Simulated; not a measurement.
# Atoms in GaGeTe

GaGeTe in the trigonal space group R3̄m, a = 4.003 Å and c = 33.804 Å. The picture shows the structure after relaxing cell and atoms with PBEsol with D3(BJ) dispersion.

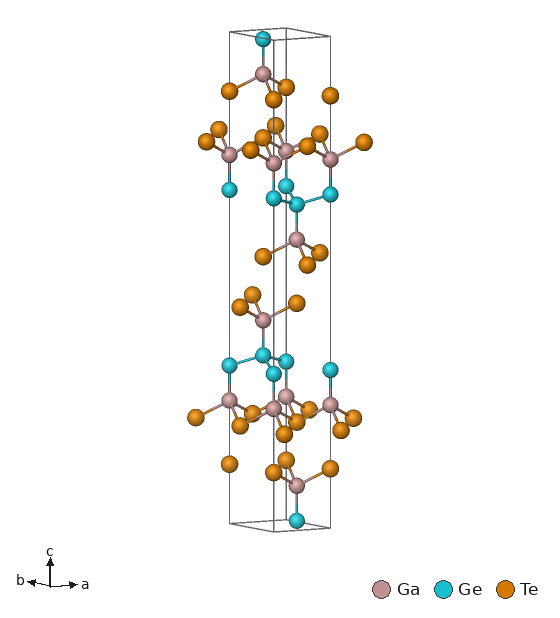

Thin lines mark the conventional cell. Atoms beyond the cell are drawn where they complete the neighbours of those inside.

Each Ga has three Te and one Ge neighbours, one at 2.41 Å and three at 2.64 Å. Each Ge is bound to one Ga and three Ge. Each Te is bound to three Ga. The bonds drawn link the atoms into layers; none run from one layer to the next.

The conventional cell holds 6 formula units in 469.1 Å³, which makes a density of 5.73 g/cm³.

The run (cell relaxation, PBEsol+D3(BJ), GaGeTe, 6 atoms, k-mesh 12×12×12, cutoff 420 eV) took 57 s on 4 threads of Arm Neoverse V2, shared host.
